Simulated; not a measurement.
# Sr_Al (−1) in a 80-atom cell of Al2O3 (R-3c)

How does the lattice of Al2O3 (R-3c) respond to Sr_Al at charge −1, and which states lie at the filling edge? The model is a cell of 80 host atoms with 1 Al taken out and 1 Sr put in.

Main program and level: unnamed code; plane-wave PAW DFT, PBEsol; relaxation and single points of a defect supercell at fixed charge in a uniform background.

## (1) The structure

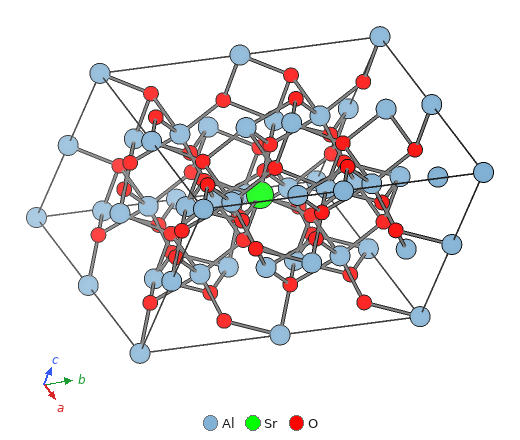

The cell as given, slightly off an axis (aluminium light blue, strontium green, oxygen red). Bonds to atoms that aren't drawn are left out. Some periodic images of atoms are drawn too.

The cell holds 80 atoms: 31 Al, 1 Sr and 48 O. Its edges and angles: a = 10.278 Å, b = 10.278 Å, c = 10.278 Å, α = 55.3°, β = 55.3°, γ = 55.3°. It derives from Al2O3 (space group R-3c). Nearest the centre at fractional (0.426, 0.426, 0.426): Sr2 at 0.00 Å, O49 at 1.86 Å, O20 at 1.86 Å, O26 at 1.86 Å, O47 at 1.97 Å, O25 at 1.97 Å, O18 at 1.97 Å, Al1 at 2.66 Å. The cell carries charge −1.

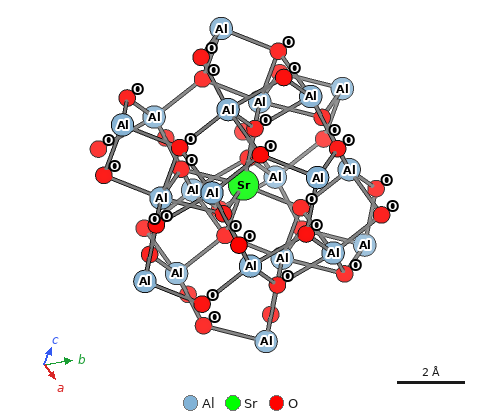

The atoms within 5 Å of the centre.

The host's dielectric constants go in as inputs: (3.29, 3.29, 3.26) for the electrons alone, (9.66, 9.66, 11.75) with the ions, from a response run on this crystal (DFPT, PBEsol) at that run's own cell.

The cell's shortest repeat is 9.5 Å.

## (2) Relaxing the atoms, PBEsol

Each atom starts 0.05 Å or so off its site in a random direction: a symmetric start keeps its symmetry, and would miss off-centre moves and Jahn–Teller distortions. Forces are taken at one point at (¼, ¼, ¼). The cell holds 1 electron more than the neutral one, with a uniform background that keeps it neutral on the whole.

qm1.relax/input.yaml reads:

```yaml
crystal:
  lattice:
    - [4.77330533, 2.75586912, 8.67524507]
    - [-4.77330533, 2.75586912, 8.67524507]
    - [0.0, -5.51173823, 8.67524507]
  atoms:
    - { symbol: Al, position: [0.3239766, 0.3239766, 0.3239766] }
    - { symbol: Sr, position: [0.4260234, 0.4260234, 0.4260234] }
    - { symbol: Al, position: [0.0739766, 0.0739766, 0.0739766] }
    - { symbol: Al, position: [0.1760234, 0.1760234, 0.1760234] }
    - { symbol: O, position: [0.22208415, 0.02791585, 0.375] }
    - { symbol: O, position: [0.47208415, 0.125, 0.27791585] }
    - { symbol: O, position: [0.02791585, 0.375, 0.22208415] }
    - { symbol: O, position: [0.375, 0.22208415, 0.02791585] }
    - { symbol: O, position: [0.125, 0.27791585, 0.47208415] }
    - { symbol: O, position: [0.27791585, 0.47208415, 0.125] }
    - { symbol: Al, position: [0.3239766, 0.3239766, 0.8239766] }
    - { symbol: Al, position: [0.4260234, 0.4260234, 0.9260234] }
    - { symbol: Al, position: [0.0739766, 0.0739766, 0.5739766] }
    - { symbol: Al, position: [0.1760234, 0.1760234, 0.6760234] }
    - { symbol: O, position: [0.22208415, 0.02791585, 0.875] }
    - { symbol: O, position: [0.47208415, 0.125, 0.77791585] }
    - { symbol: O, position: [0.02791585, 0.375, 0.72208415] }
    - { symbol: O, position: [0.375, 0.22208415, 0.52791585] }
    - { symbol: O, position: [0.125, 0.27791585, 0.97208415] }
    - { symbol: O, position: [0.27791585, 0.47208415, 0.625] }
    - { symbol: Al, position: [0.3239766, 0.8239766, 0.3239766] }
    - { symbol: Al, position: [0.4260234, 0.9260234, 0.4260234] }
    - { symbol: Al, position: [0.0739766, 0.5739766, 0.0739766] }
    - { symbol: Al, position: [0.1760234, 0.6760234, 0.1760234] }
    - { symbol: O, position: [0.22208415, 0.52791585, 0.375] }
    - { symbol: O, position: [0.47208415, 0.625, 0.27791585] }
    - { symbol: O, position: [0.02791585, 0.875, 0.22208415] }
    - { symbol: O, position: [0.375, 0.72208415, 0.02791585] }
    - { symbol: O, position: [0.125, 0.77791585, 0.47208415] }
    - { symbol: O, position: [0.27791585, 0.97208415, 0.125] }
    - { symbol: Al, position: [0.3239766, 0.8239766, 0.8239766] }
    - { symbol: Al, position: [0.4260234, 0.9260234, 0.9260234] }
    - { symbol: Al, position: [0.0739766, 0.5739766, 0.5739766] }
    - { symbol: Al, position: [0.1760234, 0.6760234, 0.6760234] }
    - { symbol: O, position: [0.22208415, 0.52791585, 0.875] }
    - { symbol: O, position: [0.47208415, 0.625, 0.77791585] }
    - { symbol: O, position: [0.02791585, 0.875, 0.72208415] }
    - { symbol: O, position: [0.375, 0.72208415, 0.52791585] }
    - { symbol: O, position: [0.125, 0.77791585, 0.97208415] }
    - { symbol: O, position: [0.27791585, 0.97208415, 0.625] }
    - { symbol: Al, position: [0.8239766, 0.3239766, 0.3239766] }
    - { symbol: Al, position: [0.9260234, 0.4260234, 0.4260234] }
    - { symbol: Al, position: [0.5739766, 0.0739766, 0.0739766] }
    - { symbol: Al, position: [0.6760234, 0.1760234, 0.1760234] }
    - { symbol: O, position: [0.72208415, 0.02791585, 0.375] }
    - { symbol: O, position: [0.97208415, 0.125, 0.27791585] }
    - { symbol: O, position: [0.52791585, 0.375, 0.22208415] }
    - { symbol: O, position: [0.875, 0.22208415, 0.02791585] }
    - { symbol: O, position: [0.625, 0.27791585, 0.47208415] }
    - { symbol: O, position: [0.77791585, 0.47208415, 0.125] }
    - { symbol: Al, position: [0.8239766, 0.3239766, 0.8239766] }
    - { symbol: Al, position: [0.9260234, 0.4260234, 0.9260234] }
    - { symbol: Al, position: [0.5739766, 0.0739766, 0.5739766] }
    - { symbol: Al, position: [0.6760234, 0.1760234, 0.6760234] }
    - { symbol: O, position: [0.72208415, 0.02791585, 0.875] }
    - { symbol: O, position: [0.97208415, 0.125, 0.77791585] }
    - { symbol: O, position: [0.52791585, 0.375, 0.72208415] }
    - { symbol: O, position: [0.875, 0.22208415, 0.52791585] }
    - { symbol: O, position: [0.625, 0.27791585, 0.97208415] }
    - { symbol: O, position: [0.77791585, 0.47208415, 0.625] }
    - { symbol: Al, position: [0.8239766, 0.8239766, 0.3239766] }
    - { symbol: Al, position: [0.9260234, 0.9260234, 0.4260234] }
    - { symbol: Al, position: [0.5739766, 0.5739766, 0.0739766] }
    - { symbol: Al, position: [0.6760234, 0.6760234, 0.1760234] }
    - { symbol: O, position: [0.72208415, 0.52791585, 0.375] }
    - { symbol: O, position: [0.97208415, 0.625, 0.27791585] }
    - { symbol: O, position: [0.52791585, 0.875, 0.22208415] }
    - { symbol: O, position: [0.875, 0.72208415, 0.02791585] }
    - { symbol: O, position: [0.625, 0.77791585, 0.47208415] }
    - { symbol: O, position: [0.77791585, 0.97208415, 0.125] }
    - { symbol: Al, position: [0.8239766, 0.8239766, 0.8239766] }
    - { symbol: Al, position: [0.9260234, 0.9260234, 0.9260234] }
    - { symbol: Al, position: [0.5739766, 0.5739766, 0.5739766] }
    - { symbol: Al, position: [0.6760234, 0.6760234, 0.6760234] }
    - { symbol: O, position: [0.72208415, 0.52791585, 0.875] }
    - { symbol: O, position: [0.97208415, 0.625, 0.77791585] }
    - { symbol: O, position: [0.52791585, 0.875, 0.72208415] }
    - { symbol: O, position: [0.875, 0.72208415, 0.52791585] }
    - { symbol: O, position: [0.625, 0.77791585, 0.97208415] }
    - { symbol: O, position: [0.77791585, 0.97208415, 0.625] }
  host:
    repeats: [2, 2, 2]
    atoms:
      - { symbol: Al, position: [0.6479532, 0.6479532, 0.6479532] }
      - { symbol: Al, position: [0.8520468, 0.8520468, 0.8520468] }
      # ... 8 more atoms of the perfect host
total_charge: -1
basis:
  ecutwfc: 420
  xc_grid: 2
hamiltonian:
  xc: pbesol
  pseudopotentials: { kind: paw, paw: { folder: soft_1 }, xc_functional: pbe }
kpoints:
  mp_grid: { grid: [1, 1, 1], shift: [0.25, 0.25, 0.25] }
scf:
  occupations: { method: fixed }
  max_iter: 100
output:
  forces: true
  charged_corrections:
    epsilon: [3.29, 3.29, 3.26]
    static_epsilon: [9.66, 9.66, 11.75]
    defect_position: [0.426023, 0.426023, 0.426023]
relax:
  f_tol: 0.02
  max_steps: 80
  random_displacement: { amplitude: 0.05, seed: 2352 }
checkpoint:
  write: "../qm1.relax.run"
  compress: false
  write_wavefunctions: true
  write_every: 100000
```

Launch:

```
> dft run input.yaml --threads 4 --pin off --max-ram 7536MiB --backend cpu --events-out ev --progress --plain --runs-dir out
```

Numbers of over 12 decimals in the logs are rounded to 6 here.

What it wrote:

```text
[... repeated set-up lines and file paths are left out, and long positions are rounded to six places ...]
Engine: dft, aarch64-unknown-linux-gnu
Pseudopotentials: kind: paw
Pseudopotential: Al, paw, valence charge 3, recommended cutoff 420 eV (normal), soft_1/Al.paw
Pseudopotential: Sr, paw, valence charge 10, recommended cutoff 420 eV (normal), soft_1/Sr.paw
Pseudopotential: O, paw, valence charge 6, recommended cutoff 420 eV (normal), soft_1/O.paw
Functional definition: PBEsol
  exchange = pbesol_x
  correlation = pbesol_c
Crystal: 80 atoms, lattice volume = 684.717 Å³
Basis set: ecut = 420 eV, 13355 PW (Γ), exchange–correlation on 144×144×144 points (8 copies of the dense FFT grid, shifted against one another)
Bands: 276, of which v1, the nominal top of the filled ones, is band 196 counted from 1 (195 counted from 0)
Symmetry: 1 space group operations
k-points: 1
Non-local potential: Al, projectors of the file, l = 0: 2, l = 1: 2, l = 2: 1
Non-local potential: Sr, projectors of the file, l = 0: 3, l = 1: 2, l = 2: 2
Non-local potential: O, projectors of the file, l = 0: 2, l = 1: 2, l = 2: 1
PAW form: soft (Blöchl's): semilocal exchange-correlation on the pseudo side does not see the compensation charge
PAW frozen core: Al, regenerated for the run's functional, and the local potential with it (the file was generated under x = pbe(κ = 0.804, μ = 0.219515), c = pbe(β = 0.066725))
PAW frozen core: Sr, regenerated for the run's functional, and the local potential with it (the file was generated under x = pbe(κ = 0.804, μ = 0.219515), c = pbe(β = 0.066725))
PAW frozen core: O, regenerated for the run's functional, and the local potential with it (the file was generated under x = pbe(κ = 0.804, μ = 0.219515), c = pbe(β = 0.066725))
PAW one-centre angular grid: Al, 110 points (default); XC on 64 Gauss nodes
PAW one-centre angular grid: Sr, 110 points (default); XC on 64 Gauss nodes
PAW one-centre angular grid: O, 110 points (default); XC on 64 Gauss nodes
Initial density: superposition of atomic densities (chi_scale 0.1, normalization cell, long waves kept (reshape's long-wave potential 0.27 eV rms))
Initial wavefunctions: pseudopotential atomic-orbital guess
Functional: x = pbesol(κ = 0.804, μ = 0.123457), c = pbesol(β = 0.046)
SCF iter   1: F=—  HF=-46809.260508 eV  |F-HF|=—  |Δ(HF+E_count)|=         —  Δρ=1.16e-1  dr2=1.15e2  ethr=3.10e-3  ⟨swp⟩=7.0  Hψ=1099  notcnv=0  defer=77
preconditioner: auto → Resta (q_TF=auto, 2.486 Å⁻¹)  ε∞=3.3  [insulator: Δε(μ)=6.086 eV  Ē_g=18.317 eV  n_scr=174 (ndim 8)  ℏωp=28.0 eV  f_vac=0.000  ε∞_Penn≈3.3]
SCF iter   2: F=—  HF=-46777.573552 eV  |F-HF|=—  |Δ(HF+E_count)|=    3.17e1  Δρ=4.29e-2  dr2=1.45e1  ethr=3.10e-3  ⟨swp⟩=3.0  Hψ=490  notcnv=0  defer=78
SCF iter   3: F=—  HF=-46773.375932 eV  |F-HF|=—  |Δ(HF+E_count)|=    4.20e0  Δρ=1.82e-2  dr2=2.13e0  ethr=3.10e-3  ⟨swp⟩=2.0  Hψ=485  notcnv=0  defer=78
SCF iter   4: F=—  HF=-46772.850202 eV  |F-HF|=—  |Δ(HF+E_count)|=   5.26e-1  Δρ=3.87e-3  dr2=7.20e-2  ethr=5.43e-4  ⟨swp⟩=2.0  Hψ=433  notcnv=0  defer=78
SCF iter   5: F=—  HF=-46772.852412 eV  |F-HF|=—  |Δ(HF+E_count)|=   2.21e-3  Δρ=1.76e-3  dr2=1.43e-2  ethr=1.84e-5  ⟨swp⟩=3.0  Hψ=483  notcnv=0  defer=78
SCF iter   6: F=—  HF=-46772.849540 eV  |F-HF|=—  |Δ(HF+E_count)|=   2.87e-3  Δρ=3.94e-4  dr2=8.70e-4  ethr=3.66e-6  ⟨swp⟩=2.0  Hψ=380  notcnv=0  defer=78
SCF iter   7: F=—  HF=-46772.850200 eV  |F-HF|=—  |Δ(HF+E_count)|=   6.60e-4  Δρ=1.01e-4  dr2=5.80e-5  ethr=2.22e-7  ⟨swp⟩=2.0  Hψ=397  notcnv=0  defer=78
SCF iter   8: F=—  HF=-46772.850213 eV  |F-HF|=—  |Δ(HF+E_count)|=   1.29e-5  Δρ=5.32e-5  dr2=1.43e-5  ethr=2.55e-9  ⟨swp⟩=5.0  Hψ=824  notcnv=0
SCF iter   9: F=-46772.850211 eV  HF=-46772.850211 eV  |F-HF|=4.34e-8  |Δ(HF+E_count)|=   2.43e-6  Δρ=1.18e-5  dr2=7.73e-7  ethr=2.55e-9  ⟨swp⟩=4.0  Hψ=745  notcnv=0
SCF 1 converged in 9 iterations: F = -46772.850211 eV  dr2 = 7.73e-7
  greatest PAW one-centre occupation: 0.991 electrons in one spin orbital (limit 2), on the Sr atom at site 1 (counted from 0), in its partial waves of l = 0
relax step   1: F+E_penalty+E_count = -46772.85021057 eV  Δ(F+E_penalty+E_count) = +0.000e0 eV  max|allowed force component| = 1.085e1 eV/Å  Δτ_max = 0.0000 Å  (9 SCF iters, dr2 threshold 1.00e-5 eV, accepted)
[... the SCF cycles and remarks between the steps are left out from here to the last step ...]
relax step   2: F+E_penalty+E_count = -46780.79235474 eV  Δ(F+E_penalty+E_count) = -7.942e0 eV  max|allowed force component| = 3.944e0 eV/Å  Δτ_max = 0.1978 Å  (6 SCF iters, dr2 threshold 1.00e-4 eV, accepted)
relax step   3: F+E_penalty+E_count = -46783.28405614 eV  Δ(F+E_penalty+E_count) = -2.492e0 eV  max|allowed force component| = 1.269e0 eV/Å  Δτ_max = 0.1999 Å  (6 SCF iters, dr2 threshold 1.00e-4 eV, accepted)
relax step   4: F+E_penalty+E_count = -46783.74686800 eV  Δ(F+E_penalty+E_count) = -4.628e-1 eV  max|allowed force component| = 5.094e-1 eV/Å  Δτ_max = 0.2000 Å  (6 SCF iters, dr2 threshold 1.00e-4 eV, accepted)
relax step   5: F+E_penalty+E_count = -46783.83178972 eV  Δ(F+E_penalty+E_count) = -8.492e-2 eV  max|allowed force component| = 4.705e-2 eV/Å  Δτ_max = 0.0658 Å  (5 SCF iters, dr2 threshold 2.69e-5 eV, accepted)
SCF iter   1: F=—  HF=-46783.833363 eV  |F-HF|=—  |Δ(HF+E_count)|=         —  Δρ=4.77e-4  dr2=2.25e-3  ethr=5.47e-6  ⟨swp⟩=5.0  Hψ=524  notcnv=0  defer=78
SCF iter   2: F=—  HF=-46783.832791 eV  |F-HF|=—  |Δ(HF+E_count)|=   5.71e-4  Δρ=2.45e-4  dr2=5.64e-4  ethr=5.75e-7  ⟨swp⟩=2.0  Hψ=431  notcnv=0  defer=78
SCF iter   3: F=—  HF=-46783.832615 eV  |F-HF|=—  |Δ(HF+E_count)|=   1.76e-4  Δρ=8.81e-5  dr2=4.13e-5  ethr=1.44e-7  ⟨swp⟩=3.0  Hψ=358  notcnv=0  defer=78
SCF iter   4: F=—  HF=-46783.833067 eV  |F-HF|=—  |Δ(HF+E_count)|=   4.52e-4  Δρ=2.94e-5  dr2=3.90e-6  ethr=1.05e-8  ⟨swp⟩=2.0  Hψ=395  notcnv=0  defer=77
SCF iter   5: F=—  HF=-46783.833067 eV  |F-HF|=—  |Δ(HF+E_count)|=   4.11e-7  Δρ=5.81e-6  dr2=2.13e-7  ethr=9.95e-10  ⟨swp⟩=2.0  Hψ=398  notcnv=0  defer=77
SCF iter   6: F=-46783.833067 eV  HF=-46783.833067 eV  |F-HF|=3.14e-8  |Δ(HF+E_count)|=   1.50e-8  Δρ=3.32e-6  dr2=5.13e-8  ethr=2.55e-11  ⟨swp⟩=4.0  Hψ=819  notcnv=0
SCF 6 converged in 6 iterations: F = -46783.833067 eV  dr2 = 5.13e-8
relax step   6: F+E_penalty+E_count = -46783.83306695 eV  Δ(F+E_penalty+E_count) = -1.277e-3 eV  max|allowed force component| = 6.011e-3 eV/Å  Δτ_max = 0.0102 Å  (6 SCF iters, accepted)
NSCF: frozen V_eff on 1 k-points
the band table was solved once a step of the walk had ended and its energy, with any forces and stress, was formed, with the checks that follow a solve (1459 applications of the Hamiltonian). They found nothing against the state; [...]
SCF converged after 6 iterations
Free energy (F): -46783.833067 eV
Harris-Foulkes:  -46783.833067 eV  (|F-HF|=3.14e-8)
Internal energy: -46783.833067 eV  (E = F + TS)
E sigma→0 (E₀):  -46783.833067 eV
Fermi energy:    8.549129 eV
--- Per-component energies (eV) ---
  E_band       = 495.270757
  E_kinetic    = 9350.795858
  E_local      = -16104.869265  (includes V_loc(G=0)·N_el)
  E_nonlocal   = 3063.776269
  E_hartree    = 6012.377518
  E_xc         = -4835.837444
  E_vxc        = -5565.636535  (∫ρ·V_xc dr)
  E_paw        = -24369.397543  (= ΣΔE_a)
  E_vpaw       = -2273.597497  (= ΣTr[D̂ρ^β])
  E_aug_tail   = 0.038090  (compensation charges beyond the density's cutoff)
  E_ewald      = -19903.138029
  E_core_change = 2.421479  (= ΣΔE_core)
  E_smearing   = -0.000000  (= −TS)
  E_closure    = 0.000000  (closes the sum)
  E_deformation_potential = -18.982840  (in the stress; not in F)
  Σ components = -46783.833067   (vs F -46783.833067, Δ=0.00e0)
--- Forces (eV/Å), atoms counted from 1 ---
  atom   1  Al     0.00009239     0.00007979    -0.00236497
  atom   2  Sr    -0.00015783     0.00090200     0.00109830
  [... 15 atoms left out ...]
  atom  18  O     -0.00304358    -0.00186136    -0.00116921
  [... 1 atom left out ...]
  atom  20  O      0.00248421     0.00244245     0.00335412
  [... 4 atoms left out ...]
  atom  25  O     -0.00038570     0.00399747    -0.00158105
  atom  26  O      0.00087144    -0.00246924     0.00394212
  [... 20 atoms left out ...]
  atom  47  O      0.00333860    -0.00198773    -0.00128519
  [... 1 atom left out ...]
  atom  49  O     -0.00291657     0.00077399     0.00364551
  [... 3 atoms left out ...]
  atom  53  Al     0.00305288    -0.00051887    -0.00358692
  [... 9 atoms left out ...]
  atom  63  Al    -0.00105272     0.00292460    -0.00348390
  [... 17 atoms left out ...]
  max |Σ_I F_I| component: 3.88e-5 eV/Å
--- Charged-cell corrections in eV (Makov–Payne, q = -1.000 e, ε = [9.660, 9.660, 11.750]) ---
  F (periodic)     = -46783.833067  (uncorrected; the corrections below are reported, never added to it)
  E_corr1          = +0.228800  (monopole, q²α_M/2ε̄L, of the cell on which ε is isotropic)
  F Makov-Payne    = -46783.604267  (F + E_corr1; no measured alignment; for a localised charge, not one spread in a band: unchecked)
  no potential alignment in this run, which stands beside a crystal: run the host's input off dft write-host-input, and read the two finished runs by dft place-levels (neither reads a slab, a wire or a sheet, whose cell leaves a vacuum)
--- Band table (eV) ---
  k-point 0: bands = ["-22.2054", "-11.3489", "-10.8389", "-10.4688", [... 268 left out ...] "20.6765", "20.7676", "20.7881", "20.8544"]
--- Relaxed structure (6 steps of the walk, 6 accepted, 0 SCFs on fresh bases) ---
  F+E_penalty+E_count = -46783.83306695 eV   max|allowed force component| = 6.011e-3 eV/Å
  atoms:
    - { symbol: Al, position: [0.328403, 0.329114, 0.327972] }
    - { symbol: Sr, position: [0.444325, 0.445031, 0.443908] }
    [... 15 atoms left out ...]
    - { symbol: O, position: [0.378457, 0.206491, 0.529995] }
    [... 1 atom left out ...]
    - { symbol: O, position: [0.232872, 0.472487, 0.672028] }
    [... 4 atoms left out ...]
    - { symbol: O, position: [0.205784, 0.531137, 0.378029] }
    - { symbol: O, position: [0.471768, 0.673158, 0.232454] }
    [... 20 atoms left out ...]
    - { symbol: O, position: [0.530428, 0.379166, 0.205350] }
    [... 1 atom left out ...]
    - { symbol: O, position: [0.672458, 0.233589, 0.471336] }
    [... 3 atoms left out ...]
    - { symbol: Al, position: [0.577799, 0.069238, 0.571350] }
    [... 9 atoms left out ...]
    - { symbol: Al, position: [0.571780, 0.578506, 0.068099] }
    [... 17 atoms left out ...]
```

It took 60 s on 4 threads of Arm Neoverse V1, shared host; peak memory 1.4 GiB; 3.7 min of CPU time.

Relaxation path:

```csv
step,energy less that of the first step (eV),largest force component (eV/Å)
1,0.0000,10.8455
2,-7.9421,3.9443
3,-10.4338,1.2691
4,-10.8967,0.5094
5,-10.9816,0.0471
6,-10.9829,0.0060
```

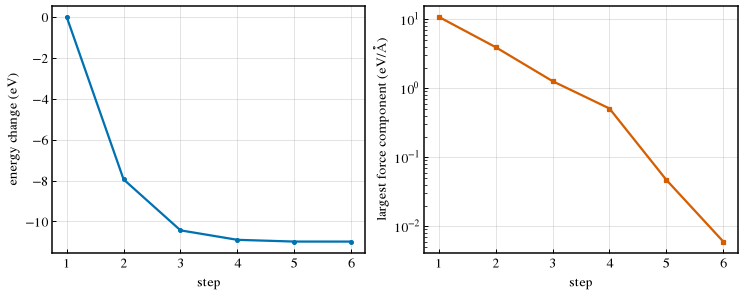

Energy and largest force along the relaxation.

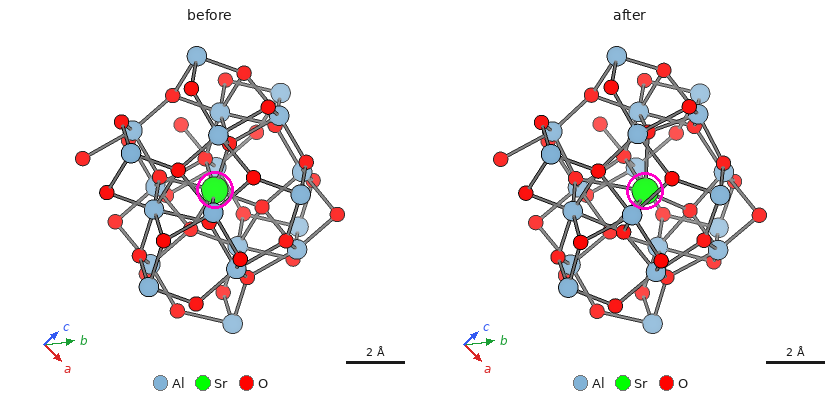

Before and after: the atoms that start within 5 Å of the centre. Sr2, which moves most, is ringed if it is among them.

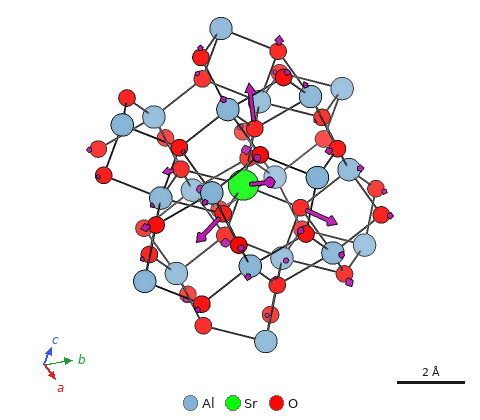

Displacements in the relaxation from the typed sites near the centre, exaggerated, the mean shift taken out; the longest in the cell stands for 0.48 Å.

The atoms that moved most (Å, from the sites as typed, ahead of the random displacement, the mean shift of all atoms taken out):

```csv
atom,dx,dy,dz,length
Sr2,0.000,0.000,0.480,0.480
O20,-0.214,-0.387,0.022,0.442
O49,0.442,0.008,0.022,0.442
O26,-0.228,0.378,0.022,0.442
O18,0.094,-0.049,-0.086,0.137
O47,-0.004,0.106,-0.086,0.137
O25,-0.090,-0.057,-0.086,0.137
O80,0.106,-0.050,-0.027,0.120
```

The largest force component ends at 0.0060 eV/Å, within the tolerance of 0.02 eV/Å. The energy fell by 10.98 eV, counted from the randomly displaced start.

Neighbours of Sr2 at the end:

| atom | distance (Å) |
| --- | --- |
| O20 | 2.135 |
| O49 | 2.135 |
| O26 | 2.135 |
| O18 | 2.448 |
| O25 | 2.448 |
| O47 | 2.448 |
| O57 | 2.933 |
| O38 | 2.933 |
| O65 | 2.933 |
| Al53 | 2.963 |
| Al33 | 2.963 |
| Al63 | 2.963 |

(Continued in part 2 of 2.)

[Logs are printed without paths, hosts, clocks, repeated set-up lines and the standing remarks that a program may print on its own settings, such as how far it seeks lower states.]

[Hosts, paths, dates, database ids (printed as entryN), source tags and the programs' standing remarks are cut or masked in the printed files.]

[A defect's name tells the site on which it was built; relaxed atoms can leave that site.]

[For some hosts the program warned that the k-mesh of the response run may be too coarse for force constants and the static dielectric constant; such warnings are not shown here.]
